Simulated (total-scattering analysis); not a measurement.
# The surroundings of an atom in liquid Si

600 atoms of liquid Si at 1200 K were simulated by classical molecular dynamics, modified Tersoff potential (Kumagai, Izumi, Hara and Sakai, Comput. Mater. Sci. 39, 457 (2007)). The density is 2.42 g/cm³. All curves are averages over 8.0 ps. How it was made: 600 atoms placed at random at 2.4 g/cm³, melted at 2600 K for 8 ps, cooled at 50 K/ps. This is an undercooled liquid, since Si melts at about 1687 K.

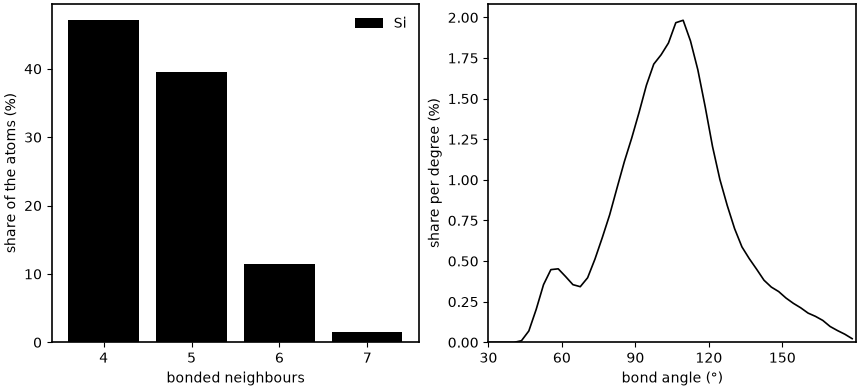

Two atoms count as bonded up to 2.98 Å for Si–Si, the first minimum of their pair function. 47 % of the Si atoms have four neighbours (4.67 on average). The angle between two bonds at an atom is most often about 108°, near the 109.5° of a regular tetrahedron.

Run time: 4.2 min on 1 thread of Arm Neoverse V2, shared host (LAMMPS, dynamics of 91728 steps in all, Si, 600 atoms).
